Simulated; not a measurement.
# Lattice dynamics of LiAl3 (Pm-3m), part 2 of 2

Aim: the phonons of LiAl3 (Pm-3m) at a cell relaxed beforehand at this level. After the zone centre comes a 4×4×4 q mesh on a 12×12×12 k mesh.

DFT PBEsol, scalar-relativistic, plane waves, PAW; PAW set soft_1.

So far. Step 2 (Zone-centre response): Before it was imposed, the acoustic sum rule was missed by 1.3e-5 eV/Å². Small misses are needed for a sound result but don't prove that mesh and cutoff are converged. The lowest optical mode is real, 217 cm⁻¹.

## (3) The dispersion (continued)

The phonon density of states has structure finer than the step of the table below, so its rows give means over 20 cm⁻¹, whole bins alone (the curve runs from 2.5 to 378 cm⁻¹). Peaks (cm⁻¹: height): 147.5: 0.0605, 182.5: 0.0649, 207.5: 0.129, 237.5: 0.0566, 287.5: 0.0300, 337.5: 0.0804, 357.5: 0.126.

Tetrahedra on a 16×16×16 mesh, mean over bins of 5 cm-1. Interpolated from a 4×4×4 q mesh. Table of phonon density of states by wavenumber; means over each step:

```csv
wavenumber (cm⁻¹),phonon density of states (1/cm⁻¹/cell)
20,2.1e-4
40,0.00104
60,0.00264
80,0.00531
100,0.00944
120,0.0162
140,0.0371
160,0.0466
180,0.0552
200,0.0817
220,0.0717
240,0.0477
260,0.0258
280,0.0225
300,0.0201
320,0.00769
340,0.0529
360,0.0895
```

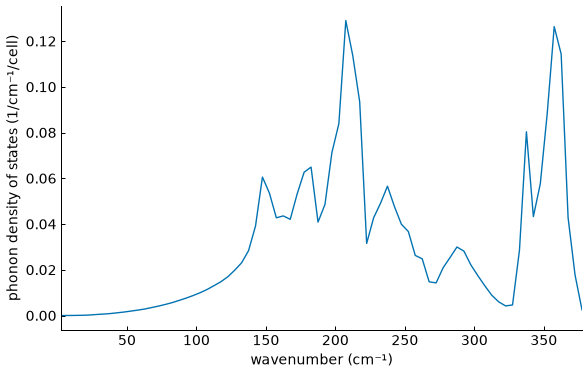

Phonon density of states against wavenumber.

The partial phonon density of states has structure finer than the step of the table below, so its rows give means over 20 cm⁻¹, whole bins alone (the curve runs from -10 to 398 cm⁻¹). Peaks (cm⁻¹: height): Al 149.2: 0.0598, 208.2: 0.113, 359.7: 0.0228; Li 205.7: 0.0134, 339.2: 0.0579, 359.7: 0.0991.

Phonopy on the run's constants, 15x15x15 mesh, Gaussian sigma 2.9 cm-1. Interpolated from a 4×4×4 q mesh. Table of partial phonon density of states by wavenumber; means over each step; values in 1/cm⁻¹/cell:

```csv
wavenumber (cm⁻¹),Al,Li
0,4.0e-5,3.9e-6
20,2.1e-4,1.9e-5
40,9.4e-4,7.9e-5
60,0.00252,2.1e-4
80,0.00500,4.1e-4
100,0.00843,6.5e-4
120,0.0153,0.00104
140,0.0353,0.00144
160,0.0463,0.00102
180,0.0525,0.00188
200,0.0752,0.00720
220,0.0672,0.00462
240,0.0446,0.00241
260,0.0245,0.00160
280,0.0217,8.9e-4
300,0.0197,2.7e-4
320,0.00574,0.00232
340,0.00641,0.0460
360,0.0167,0.0729
380,0.00165,0.00492
```

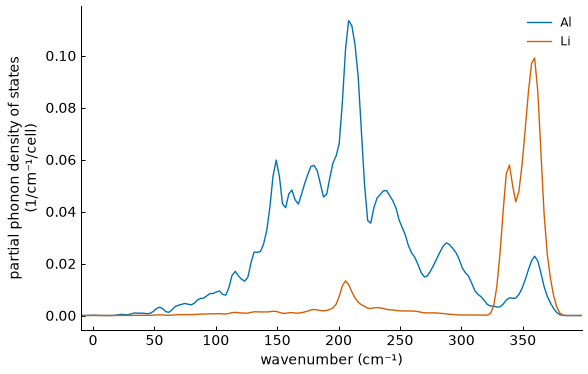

Partial phonon density of states, plotted against wavenumber.

Harmonic thermodynamic functions per atom, from the density of states. Interpolated from a 4×4×4 q mesh. Thermodynamic functions, by row:

```csv
T (K),F_vib (meV/atom),S (J/mol-atom/K),C_V (J/mol-atom/K)
0,44.57,0,0
50,44.48,0.848,2.736
100,43.01,5.27,10.84
200,31.88,15.96,19.37
300,10.75,24.44,22.18
400,-18.11,31,23.32
500,-53.06,36.27,23.88
600,-92.98,40.65,24.2
700,-137.1,44.4,24.39
800,-184.8,47.66,24.52
900,-235.8,50.56,24.61
1000,-289.5,53.15,24.67
```

Harmonic mean-square displacement, third of the trace. Interpolated from a 4×4×4 q mesh. Mean square displacements, by row:

```csv
T (K),Li1 U_eq (Å²),Al2 U_eq (Å²),Al3 U_eq (Å²),Al4 U_eq (Å²)
0,0.00792,0.00329,0.00329,0.00329
100,0.00864,0.00414,0.00414,0.00414
300,0.01458,0.009,0.009,0.009
600,0.02639,0.01726,0.01726,0.01726
```

Symmetry leaves 10 wavevectors to solve. The lowest mode among them, the acoustic zeros apart, lies at q = (0, 0, 0.25) and is real, 84.9 cm⁻¹.

## (4) Isotope substitution

An isotope changes the mass and not the force constants, so no new electronic calculation is needed; the shifts show which modes move this element.

The same force constants with the mass of Li changed from 6.940 to 6.015 u (phonopy, no LO-TO term). Both lists are sorted by frequency; levels can cross, so a row need not hold one and the same mode. Modes under 3 cm⁻¹ are left out. Isotope shifts, by row, the first 40 of 45 rows:

```csv
q,rank,natural mass (cm⁻¹),changed mass (cm⁻¹)
0 0 0,4,216.8,216.8
0 0 0,5,216.8,216.8
0 0 0,6,216.8,216.8
0 0 0,7,265.2,267
0 0 0,8,265.2,267
0 0 0,9,265.2,267
0 0 0,10,367.7,390.3
0 0 0,11,367.7,390.3
0 0 0,12,367.7,390.3
0 0 0.25,1,84.91,85.33
0 0 0.25,2,84.91,85.33
0 0 0.25,3,137.7,138.2
0 0 0.25,4,209.3,209.7
0 0 0.25,5,209.3,209.7
0 0 0.25,6,210.8,210.8
0 0 0.25,7,255.6,257.4
0 0 0.25,8,266,267.5
0 0 0.25,9,266,267.5
0 0 0.25,10,353.3,375.5
0 0 0.25,11,361.2,383.4
0 0 0.25,12,361.2,383.4
0 0 -0.5,1,144.2,144.2
0 0 -0.5,2,144.2,144.2
0 0 -0.5,3,178.3,180
0 0 -0.5,4,178.3,180
0 0 -0.5,5,214.2,214.2
0 0 -0.5,6,218.8,218.8
0 0 -0.5,7,246.6,246.8
0 0 -0.5,8,274.6,274.6
0 0 -0.5,9,274.6,274.6
0 0 -0.5,10,333.8,358.3
0 0 -0.5,11,352.3,374.9
0 0 -0.5,12,352.3,374.9
0 0.25 0.25,1,104.3,104.9
0 0.25 0.25,2,124.9,125.4
0 0.25 0.25,3,184.2,184.3
0 0.25 0.25,4,191.4,191.4
0 0.25 0.25,5,210.8,210.8
0 0.25 0.25,6,219.5,220.7
0 0.25 0.25,7,225.4,226.8
```

A mode of this element alone would shift by +7.41 %. The highest zone-centre frequency without the field goes from 367.7 to 390.3 cm⁻¹ (+6.1 %). The product of the frequency ratios over all optical modes at Γ is 1.220; the product rule, (m/m′)^(3k/2) (M′/M)^(3/2) with k = 1 such atoms and M the mass of the cell, gives 1.220.

## (5) Outcome

| Property | Result |
| --- | --- |
| space group (within 0.01 Å) | Pm-3m |
| volume per atom | 16.0 Å³ |
| electronic character | no gap on this mesh |
| highest optical mode at the zone centre (no LO-TO term) | 368 cm⁻¹ |
| lowest optical zone-centre mode | 217 cm⁻¹ |
| lowest mode on the q mesh (acoustic modes at Γ apart) | 84.9 cm⁻¹ |
| highest frequency on the path or at a solved wavevector | 378 cm⁻¹ |
| zero-point energy per atom | 44.6 meV |
| heat capacity at 300 K | 22.2 J/(mol atoms K) |
| vibrational entropy at 300 K | 24.4 J/(mol atoms K) |
| Debye temperature (second moment) | 469 K |
| imaginary modes on the 4×4×4 q mesh | none |

**Reading.** The structure is a minimum as far as tested: no mode is imaginary at the 10 irreducible wavevectors of the 4×4×4 mesh, and the softest away from the acoustic zeros lies at 85 cm⁻¹. The optical modes at Γ span 217 to 368 cm⁻¹. The highest mode in this list at Γ, 367.7 cm⁻¹, is mostly motion of Li (81 % of the kinetic energy). With no gap, or one that is small against the smearing, the frequencies hang on the k mesh and the smearing, most of all near Kohn anomalies. The PAW files were made for PBE and serve the other functionals too. These are harmonic frequencies at zero temperature: anharmonic shifts, linewidths and thermal expansion are left out.

The run (DFPT phonons, PBEsol, LiAl3, 4 atoms, k-mesh 12×12×12, cutoff 420 eV, q-mesh 4×4×4) took 8.1 min on 4 threads of Arm Neoverse V1, shared host.

[Logs are printed without paths, hosts, clocks, repeated set-up lines and the standing remarks that a program may print on its own settings, such as how far it seeks lower states.]

[Hosts, paths, dates, database ids (printed as entryN), source tags and the programs' standing remarks are cut or masked in the printed files.]
